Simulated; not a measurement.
# Electronic density of states of 1T-TaS₂ bilayer

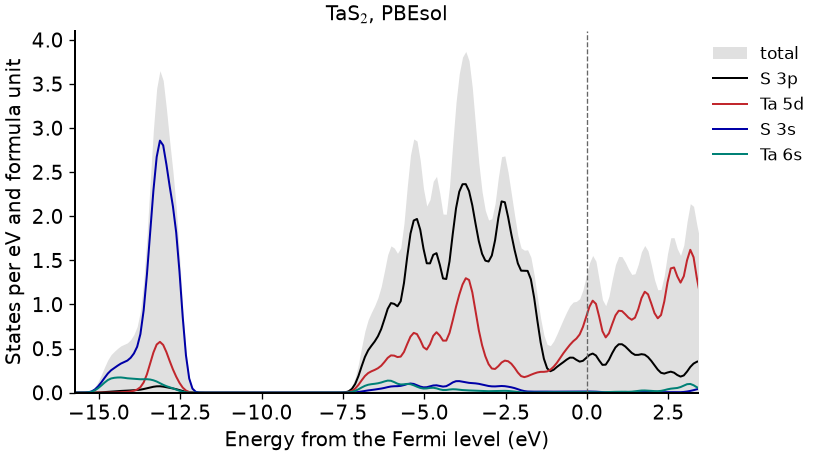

1T-TaS₂ bilayer; a = 3.289 Å in the plane. Computed with PBEsol (a plane-wave cutoff of 420 eV and 12 × 12 × 1 k-points). The curves are smoothed (Gaussian, σ = 0.13 eV). Zero is the Fermi level.

At the Fermi level lie 1.4 states per eV and formula unit, mainly Ta 5d (65 %) with S 3p (30 %). From the Fermi level filled states run without a break down to −7.2 eV; the lowest 1 eV of this range is a mix of S 3p (59 %), Ta 5d (26 %) and Ta 6s (11 %). The highest peak of filled states in the plot, at about −3.7 eV, is mainly S 3p (61 %) with Ta 5d (33 %).

Spin–orbit coupling is left out; with Ta it would split and shift some states. The real material distorts into a charge-density wave below some temperature, which this small cell can't hold.

The run (SCF, states at listed k-points, fields at the nuclei and DOS, PBEsol, TaS2, 6 atoms, k-mesh 12×12×1, cutoff 420 eV) took 7.3 s on 8 threads of Arm Neoverse N1, shared host.
